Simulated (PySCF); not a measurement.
# C3H5F3: NMR shifts and spin-spin couplings

Aim: predict the NMR shifts and spin-spin couplings of C3H5F3 (`CCC(F)(F)F`).

Computed with PySCF 2.14.0, with density-fitted response routines of our own, on a single molecule in the gas phase. Atoms count from 0, in the outputs and in this text.

**What was measured.**

Wikipedia, Fluorine-19 nuclear magnetic resonance spectroscopy reports: 19F shift of F3, F4, F5 against CFCl3 (phase not stated) -70 ppm.

The results are compared with them further down.

## (1) Starting geometry

11 atoms, charge 0, multiplicity 1; geometry from: GFN2-xTB.

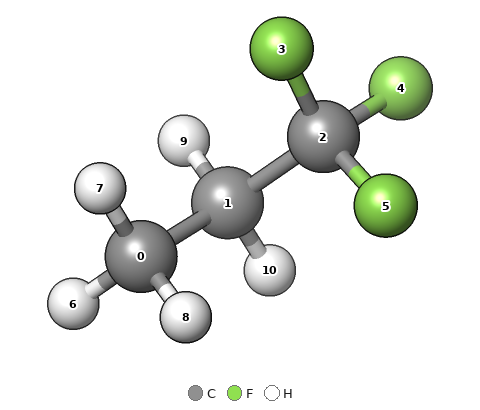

The starting geometry (carbon grey, fluorine green, hydrogen white), atoms numbered.

## (2) NMR shieldings: PBE0/pcSseg-1

What the job is given:

```
{"job": {"kind": "nmr", "xc": "PBE0", "basis": "pcSseg-1"}, "charge": 0, "multiplicity": 1}
C      1.282051    -0.241759    -0.117933
C      0.045748     0.646397    -0.031064
C     -1.209120    -0.188167     0.122140
F     -1.399840    -1.027142    -0.907328
F     -2.313317     0.574114     0.199411
F     -1.193733    -0.943809     1.230570
H      2.170744     0.373595    -0.223724
H      1.212061    -0.905964    -0.976180
H      1.380298    -0.844702     0.781714
H     -0.070511     1.247084    -0.934779
H      0.101043     1.313024     0.831209
```

With the program's defaults for keys left out, this is: GIAO PBE0/pcSseg-1 NMR shielding, non-relativistic, gas phase.

Standard output:

```text
coarse grid: 9616 points
cycle   1  E = -416.2379414786  dE =  7.666e-01  |g| = 8.677e-01  |ddm| = 2.701e+00
cycle   2  E = -416.1263511605  dE =  1.116e-01  |g| = 1.251e+00  |ddm| = 9.715e-01
cycle   3  E = -416.3655183747  dE = -2.392e-01  |g| = 5.853e-02  |ddm| = 5.752e-01
cycle   4  E = -416.3660360322  dE = -5.177e-04  |g| = 3.347e-02  |ddm| = 5.907e-02
cycle   5  E = -416.3662868911  dE = -2.509e-04  |g| = 3.278e-03  |ddm| = 2.447e-02
cycle   6  E = -416.3662891438  dE = -2.253e-06  |g| = 5.164e-04  |ddm| = 2.801e-03
final grid: 95296 points
cycle   7  E = -416.4220696028  dE = -4.213e-05  |g| = 7.277e-03  |ddm| = 1.890e-02
cycle   8  E = -416.4220631907  dE =  6.412e-06  |g| = 9.617e-03  |ddm| = 1.031e-02
cycle   9  E = -416.4220808940  dE = -1.770e-05  |g| = 6.755e-04  |ddm| = 5.585e-03
cycle  10  E = -416.4220809654  dE = -7.135e-08  |g| = 2.352e-04  |ddm| = 5.095e-04
cycle  11  E = -416.4220809750  dE = -9.626e-09  |g| = 3.856e-05  |ddm| = 1.359e-04
cycle  12  E = -416.4220809752  dE = -2.618e-10  |g| = 1.181e-05  |ddm| = 3.080e-05
converged SCF energy = -416.4220809752

GIAO shielding tensors (ppm)
atom      isotropic    diamagn.    paramagn.     s11        s22        s33       span
  0 C      177.958     247.586     -69.629    170.716    174.868    188.289     17.573
  1 C      154.433     250.138     -95.705    140.522    149.087    173.691     33.169
  2 C       50.511     241.013    -190.502     45.485     48.577     57.471     11.986
  3 F      263.494     474.275    -210.780    172.214    271.905    346.364    174.150
  4 F      250.862     472.101    -221.239    159.350    249.991    343.245    183.895
  5 F      263.466     474.279    -210.813    172.196    271.749    346.452    174.256
  6 H       30.645      28.924       1.721     26.106     27.722     38.107     12.001
  7 H       30.400      29.737       0.663     25.648     29.223     36.329     10.681
  8 H       30.404      29.746       0.658     25.651     29.240     36.320     10.669
  9 H       29.641      30.016      -0.375     25.419     28.751     34.753      9.333
 10 H       29.643      30.024      -0.382     25.419     28.754     34.755      9.336
```

Wall time 9.6 s (1 thread, shared host).

Shifts follow as δ = σ(reference) − σ, with reference shieldings (ppm) from runs at the same level and on the same kind of geometry: 1H TMS 31.72, 13C TMS 186.9, 19F CFCl3 170.9. The references are single molecules in the gas phase, so shifts against H2O, NH3, PH3, H3PO4 or CFCl3 are not on the usual liquid scales and can be off by tens of ppm. Atoms listed in one row are averaged.

| atoms | environment | σ (ppm) | δ (ppm) | δ scaled to CDCl3 | measured |
| --- | --- | --- | --- | --- | --- |
| C2 | CF3 carbon | 50.5 | 136.4 | 131.2 | – |
| C1 | sp3 CH2 | 154.4 | 32.5 | 29.8 | – |
| C0 | methyl carbon | 178.0 | 9.0 | 6.8 | – |
| H9, H10 | hydrogen on an sp3 CH2 | 29.64 | 2.08 | 2.06 | – |
| H6, H7, H8 | hydrogen on a methyl carbon | 30.48 | 1.23 | 1.27 | – |
| F3, F4, F5 | fluorine of a CF3 group | 259.3 | -88.3 | – | -70.0 |

The scaled column applies a straight-line fit of computed shieldings to shifts measured in CDCl3, and one for carbons that bear F (root-mean-square error 0.16 ppm for H, 1.9 ppm for C).

Sources of the measured values: Wikipedia, Fluorine-19 nuclear magnetic resonance spectroscopy, against CFCl3.

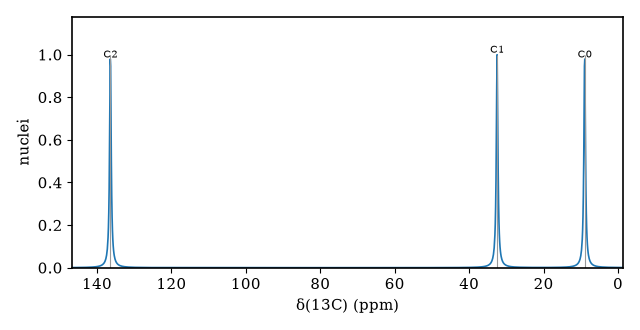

13C lines at the computed shifts, without couplings. Lines are broadened to a width of 0.51 ppm (Lorentzian).

Charges from the same density, by scheme (e):

```
     atoms  Mulliken    IAO  Hirshfeld  ESP fit
        C0     -0.30  -0.42      -0.12    -0.25
        C1     -0.32  -0.30      -0.09    -0.10
        C2      0.76   0.81       0.26     0.54
F3, F4, F5     -0.27  -0.29      -0.10    -0.20
```

IAO charges:

```csv
atom,value (e)
C0,-0.42
C1,-0.30
C2,0.81
F3,-0.29
F4,-0.29
F5,-0.29
H6,0.15
H7,0.15
H8,0.15
H9,0.16
H10,0.16
```

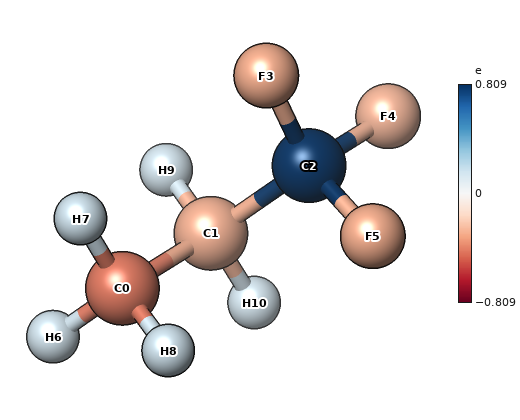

IAO charges, as colours on the atoms.

Mayer bond orders: C0–C1 1.04, C1–C2 1.02, C2–F3 1.00, C2–F4 1.00, C2–F5 1.00.

## (3) J couplings: B3LYP/pcJ-1

The job, as its differences from that of step 2:

```diff
@@ -1,2 +1,2 @@
-{"job": {"kind": "nmr", "xc": "PBE0", "basis": "pcSseg-1"}, "charge": 0, "multiplicity": 1}
+{"job": {"kind": "j", "xc": "B3LYP", "basis": "pcJ-1"}, "charge": 0, "multiplicity": 1}
 C      1.282051    -0.241759    -0.117933
```

With the program's defaults for keys left out, this is: B3LYP/pcJ-1 indirect spin-spin coupling, non-relativistic, gas phase.

Standard output:

```text
coarse grid: 9616 points
cycle   1  E = -416.6919987082  dE =  7.126e-01  |g| = 9.322e-01  |ddm| = 2.531e+00
cycle   2  E = -416.5279067865  dE =  1.641e-01  |g| = 1.437e+00  |ddm| = 1.069e+00
cycle   3  E = -416.8336705885  dE = -3.058e-01  |g| = 7.212e-02  |ddm| = 6.438e-01
cycle   4  E = -416.8343526394  dE = -6.821e-04  |g| = 4.745e-02  |ddm| = 7.450e-02
cycle   5  E = -416.8348470922  dE = -4.945e-04  |g| = 4.236e-03  |ddm| = 3.202e-02
cycle   6  E = -416.8348505140  dE = -3.422e-06  |g| = 8.700e-04  |ddm| = 3.501e-03
final grid: 95296 points
cycle   7  E = -416.8898380037  dE = -1.666e-04  |g| = 7.620e-03  |ddm| = 1.536e-02
cycle   8  E = -416.8898293390  dE =  8.665e-06  |g| = 1.050e-02  |ddm| = 9.719e-03
cycle   9  E = -416.8898474581  dE = -1.812e-05  |g| = 6.388e-04  |ddm| = 5.694e-03
cycle  10  E = -416.8898474857  dE = -2.757e-08  |g| = 4.541e-04  |ddm| = 5.548e-04
cycle  11  E = -416.8898475265  dE = -4.085e-08  |g| = 3.272e-05  |ddm| = 2.569e-04
cycle  12  E = -416.8898475267  dE = -1.487e-10  |g| = 1.310e-05  |ddm| = 2.504e-05
converged SCF energy = -416.8898475267

Indirect spin-spin couplings (Hz)
  i      j    bonds     total        FC       PSO       DSO        SD
  0 C    1 C    1     33.399    33.410    -0.223     0.211         -
  0 C    2 C    2     -1.858    -1.773    -0.176     0.091         -
  0 C    3 F    3      1.254     1.871    -0.611     0.044    -0.051
  0 C    4 F    3      5.754     5.049     0.581    -0.353     0.479
  0 C    5 F    3      1.232     1.845    -0.606     0.044    -0.051
  0 C    6 H    1    134.780   132.979     1.160     0.641         -
  0 C    7 H    1    135.373   133.625     1.031     0.716         -
  0 C    8 H    1    135.320   133.572     1.032     0.716         -
  0 C    9 H    2     -3.622    -3.671     0.204    -0.154         -
  0 C   10 H    2     -3.624    -3.673     0.204    -0.154         -
  1 C    2 C    1     61.265    62.591    -1.732     0.406         -
  1 C    3 F    2     29.729    32.276    -3.581     0.015     1.020
  1 C    4 F    2     27.780    31.730    -4.728     0.017     0.761
  1 C    5 F    2     29.782    32.333    -3.584     0.015     1.017
  1 C    6 H    2     -3.021    -3.080     0.158    -0.099         -
  1 C    7 H    2     -4.302    -4.350     0.116    -0.067         -
  1 C    8 H    2     -4.297    -4.346     0.117    -0.068         -
  1 C    9 H    1    138.135   136.435     0.672     1.029         -
  1 C   10 H    1    138.133   136.433     0.671     1.029         -
  2 C    3 F    1   -344.257  -319.573   -35.408     1.402     9.321
  2 C    4 F    1   -342.042  -318.699   -34.447     1.382     9.722
  2 C    5 F    1   -344.008  -319.328   -35.405     1.402     9.322
  2 C    6 H    3     13.454    13.403     0.300    -0.248         -
  2 C    7 H    3      2.552     2.576    -0.276     0.251         -
  2 C    8 H    3      2.609     2.633    -0.278     0.253         -
  2 C    9 H    2     -6.074    -6.047    -0.394     0.366         -
  2 C   10 H    2     -6.071    -6.044    -0.394     0.366         -
  3 F    4 F    2     72.488    50.758   -27.969    -0.386    50.085
  3 F    5 F    2     62.156    48.947   -35.561    -0.347    49.117
  3 F    7 H    4      0.778     1.153    -1.401     1.261    -0.235
  3 F    9 H    3      0.698     0.434     0.626     0.030    -0.393
  3 F   10 H    3     24.339    25.130     1.330    -2.152     0.031
  4 F    5 F    2     72.992    51.462   -28.158    -0.385    50.073
  4 F    6 H    4      3.628     3.209     1.603    -1.387     0.203
  4 F    7 H    4     -1.616    -1.206     1.023    -1.380    -0.052
  4 F    8 H    4     -1.623    -1.210     1.020    -1.383    -0.051
  4 F    9 H    3      0.960     1.241     0.112     0.106    -0.499
  4 F   10 H    3      0.930     1.206     0.118     0.103    -0.497
  5 F    8 H    4      0.769     1.140    -1.399     1.264    -0.236
  5 F    9 H    3     24.402    25.193     1.330    -2.152     0.030
  5 F   10 H    3      0.772     0.513     0.619     0.036    -0.396
  6 H    7 H    2    -14.088   -14.195     2.700    -2.593         -
  6 H    8 H    2    -14.149   -14.256     2.694    -2.587         -
  6 H    9 H    3      4.049     4.124     0.327    -0.402         -
  6 H   10 H    3      4.117     4.192     0.317    -0.391         -
  7 H    8 H    2    -13.318   -13.462     2.481    -2.337         -
  7 H    9 H    3      4.156     4.214     0.194    -0.252         -
  7 H   10 H    3     16.031    16.091     2.646    -2.706         -
  8 H    9 H    3     16.052    16.112     2.646    -2.706         -
  8 H   10 H    3      4.080     4.138     0.204    -0.262         -
  9 H   10 H    2    -14.162   -14.383     2.129    -1.908         -
```

It took 27 s on 1 thread, shared host.

A choice of the couplings up to four bonds, sorted by the number of bonds, with means over like pairs; isotopes 13C, 19F, 1H:

```
  pair  bonds  J (Hz)  Fermi contact (Hz)
 C2–F3      1  -343.4              -319.2
 C1–H9      1   138.1               136.4
 C0–H6      1   135.2               133.4
 C1–C2      1    61.3                62.6
 C0–C1      1    33.4                33.4
 F3–F4      2    69.2                50.4
 C1–F3      2    29.1                32.1
H9–H10      2   -14.2               -14.4
 H6–H7      2   -13.9               -14.0
 C2–H9      2    -6.1                -6.0
 C1–H6      2    -3.9                -3.9
 C0–H9      2    -3.6                -3.7
 C0–C2      2    -1.9                -1.8
 F3–H9      3     8.7                 9.0
 H6–H9      3     8.1                 8.1
 C2–H6      3     6.2                 6.2
 C0–F3      3     2.7                 2.9
```

The spin-dipole term was solved for some atoms only; pairs without it lack that part.

Shifts (PBE0/pcSseg-1, unscaled) and these couplings together give the proton spectrum at 300 MHz below.

1H NMR δ 2.08 (qq, J = 8.7, 8.1 Hz, 2H), 1.23 (t, J = 8.1 Hz, 3H). The letters are first-order; like nuclei with unlike couplings give more lines.

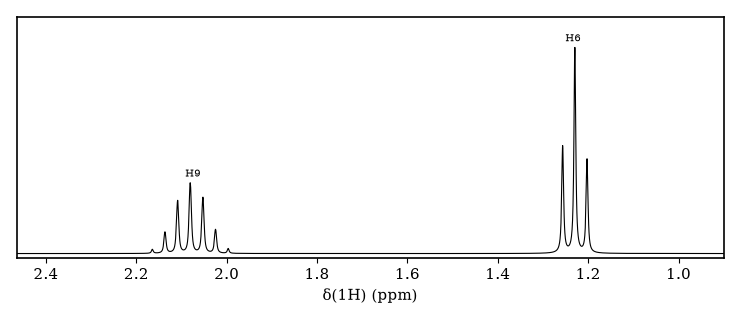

Simulated proton spectrum at 300 MHz, by exact diagonalisation of each spin system; lines 1.2 Hz wide, exchangeable protons uncoupled.

## (4) Outcome

```
                                                                 quantity                     value
                                   13C shifts against TMS (PBE0/pcSseg-1)      136.4, 32.5, 9.0 ppm
   1H shifts against TMS (PBE0/pcSseg-1, means over atoms taken as alike)            2.08, 1.23 ppm
19F shifts against CFCl3 (PBE0/pcSseg-1, means over atoms taken as alike)                 -88.3 ppm
                                 measured, and computed on the same scale     F3 δ -70.0, -88.3 ppm
                              largest coupling of the table (B3LYP/pcJ-1)  1J(C,F) C2–F3, -343.4 Hz
```

In words: At PBE0/pcSseg-1: The widest tensor belongs to F3, F4, F5: span 177 ppm, with a paramagnetic part of -214 ppm. The one measured 19F shift is missed by -18.3 ppm (computed less measured, unscaled). Vibration, temperature and solvent are missing from the calculation, and it holds one conformer, so part of the miss against the measured shifts is not the functional's. Of the pairs tabulated at B3LYP/pcJ-1, C2–F3 (mean over like pairs) couples most strongly (-343.4 Hz; Fermi contact -319.2 Hz). Density functionals describe couplings to fluorine poorly, F–F couplings above all, so those rows are rough.
